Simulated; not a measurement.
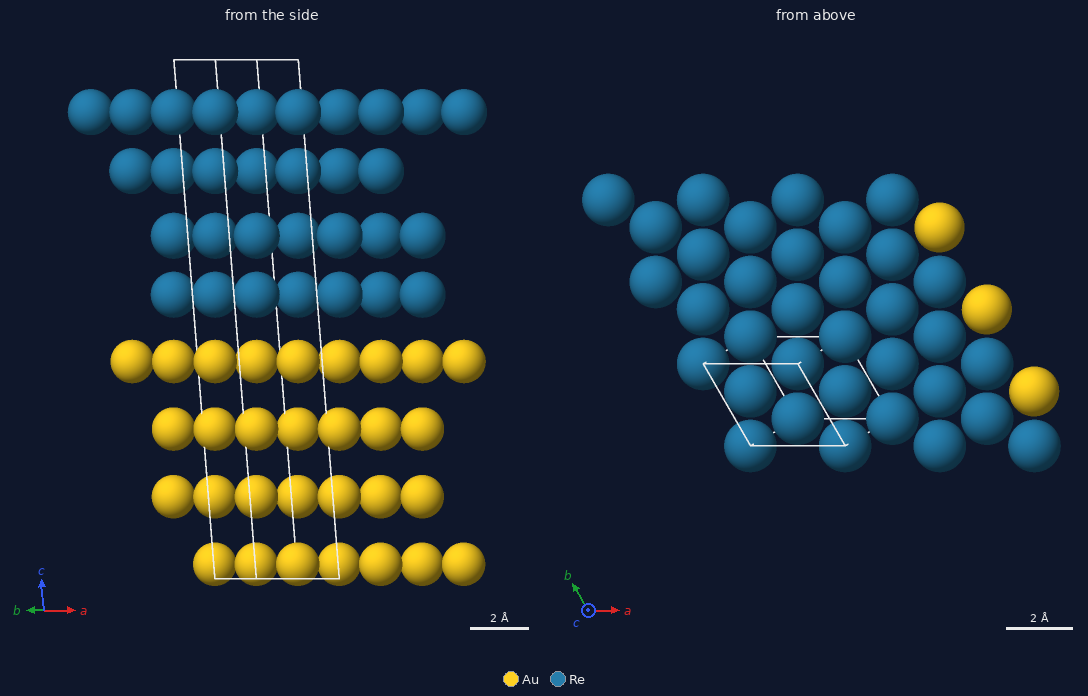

A spheres-only picture of a periodic stack of two materials, seen from the side and from above; the box is the simulation cell in a reduced setting, and 3×3 cells are drawn in the plane (a layer on the cell's face shows at both ends).

What are the two materials, and along which planes are they stacked?

Au (1 1 1) (Fm-3m, 4 atoms) and Re (1 1 1) (Fm-3m, 4 atoms).

Give the in-plane cell and the period of the stack.

The in-plane vectors are 2.89 and 2.89 Å long, those of Au, to which Re is strained; the stack repeats after 18.1 Å.

The atoms and the stacking vector were relaxed with the program, DFT PBEsol, scalar-relativistic, plane waves, PAW, the in-plane cell held. The two parents, named as they started, are listed structures, not always the stable forms, and thin layers can change their stacking on relaxation.

Cost: the PBEsol cell relaxation behind this (8 atoms in its input) took 3.4 min of wall time on one thread (processor not recorded). The program was a development build.
